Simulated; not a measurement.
# ε₂ of CdS: r²SCAN, LDA and PBE compared

Greenockite (CdS), hexagonal, space group P6₃mc (No. 186), a = 4.150 Å and c = 6.737 Å. The same cell was run with r²SCAN, LDA and PBE on 9 × 9 × 4 k-points, for independent particles. The plot shows ε₂ for a field along the optic axis.

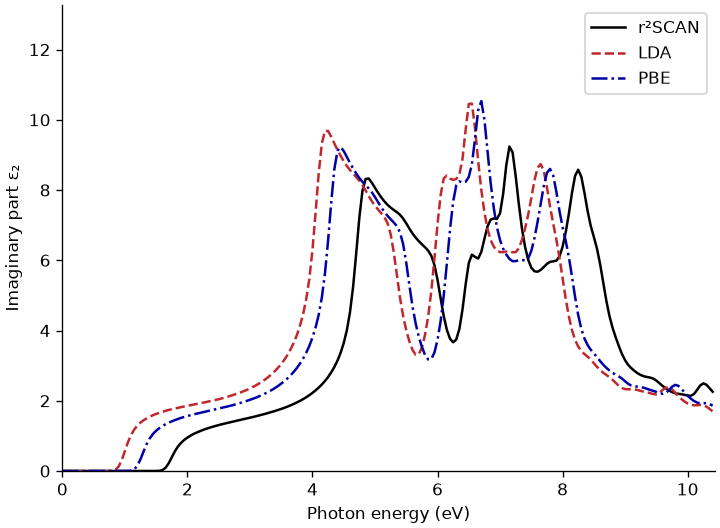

| functional | smallest vertical gap (eV) | ε∞, field along the optic axis | one peak of ε₂ (eV) |
| --- | --- | --- | --- |
| r²SCAN | 1.66 | 5.63 | 7.2 |
| LDA | 0.91 | 7.08 | 6.5 |
| PBE | 1.20 | 6.44 | 6.7 |

r²SCAN opens the widest vertical gap, 1.66 eV, 0.75 eV more than LDA, and has the lowest ε∞. Small bumps can be left over from the k-mesh. Excitons are missing, so measured absorption is stronger near its onset. Local fields are left out. All of these functionals as a rule give too small a gap.

Unless a measurement is named, the values are calculated.

Wall times of the underlying runs (SCF and optical response, CdS, 4 atoms, k-mesh 6×6×4, dense mesh 9×9×4), all on 4 threads of Arm Neoverse N1, shared host:

| level | cutoff | wall time |
| --- | --- | --- |
| PBE | 420 eV | 2.1 min |
| LDA | 420 eV | 2.1 min |
| r2SCAN | 500 eV | 2.7 min |
